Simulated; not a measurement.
Input of the run:

```
crystal:
  lattice:
    - [5.7623802973, 0.0, 0.0]
    - [0.0, 5.7623802973, 0.0]
    - [0.0, 0.0, 5.7623802973]
  atoms:
    - { symbol: Sn, position: [0.0, 0.5, 0.5] }
    - { symbol: Sn, position: [0.5, 0.0, 0.5] }
    - { symbol: Sn, position: [0.5, 0.5, 0.0] }
    - { symbol: Sb, position: [0.5, 0.5, 0.5] }
    - { symbol: Se, position: [0.0, 0.0, 0.0] }
basis:
  ecutwfc: 420
kpoints:
  mp_grid: { grid: [8, 8, 8] }
  band_path:
    path:
      - [[0.0, 0.0, 0.0], [0.0, 0.5, 0.0], [0.5, 0.5, 0.0], [0.0, 0.0, 0.0], [0.5, 0.5, 0.5], [0.0, 0.5, 0.0]]
      - [[0.5, 0.5, 0.5], [0.5, 0.5, 0.0]]
    npoints: 14
hamiltonian:
  xc: pbe
scf:
  occupations: { method: gaussian, width: 0.1 }
  n_extra_bands: 12
output:
  forces: true
  stress: true
  eigenvalues: true
  populations: true
  dos: { projected: true, de: 0.02, nscf_kmesh: { grid: [10, 10, 10] } }
  bader: true
  write_density: true
  write_potential: true
  elf: true
  volumetric_format: npy
```

Run as:
```bash
dft run input.yaml --threads 1 --pin off --max-ram 2560MiB --backend cpu --events-out ev --progress --plain --runs-dir out
```

What does the calculation give for the electronic structure? The path is Γ–X–M–Γ–R–X|R–M.

A metal: bands cross the Fermi level along this path. Bands cross the Fermi level on X–M, M–Γ, Γ–R, R–X and R–M, and not on Γ–X. At R the nearest levels lie 2.85 eV below and 0.40 eV above the Fermi level. The density of states at the Fermi level isn't well fixed here: it changes fast, and within 0.3 eV it runs from 2.8 to 8.4 per eV and cell.

The structure is an invented one, so it need not be a known or stable phase.

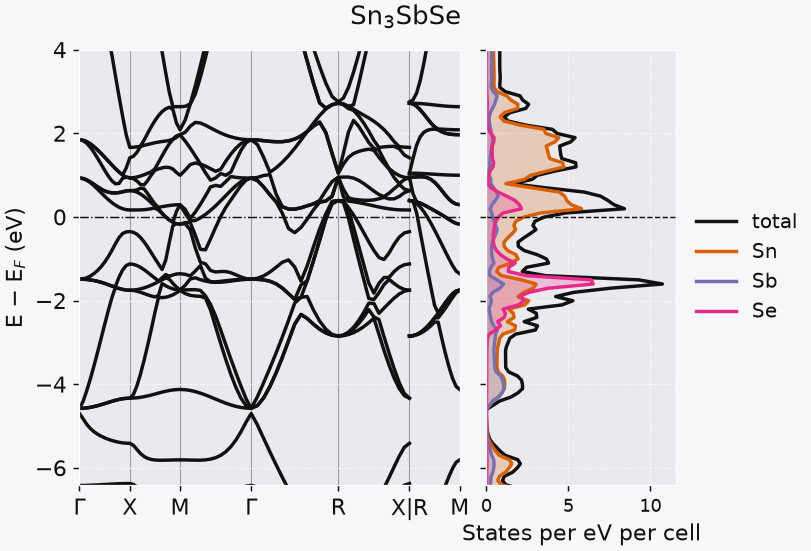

Band structure and density of states. Energies are counted from the Fermi level. The partial curves are projected on Löwdin-orthogonalised atomic shells.

Run time: the PBE single point behind this (5 atoms in its input) took 96 s of wall time on one thread of Arm Neoverse V2, with a peak memory of 0.73 GiB. The host was shared, so the time is rough. The program was a development build.
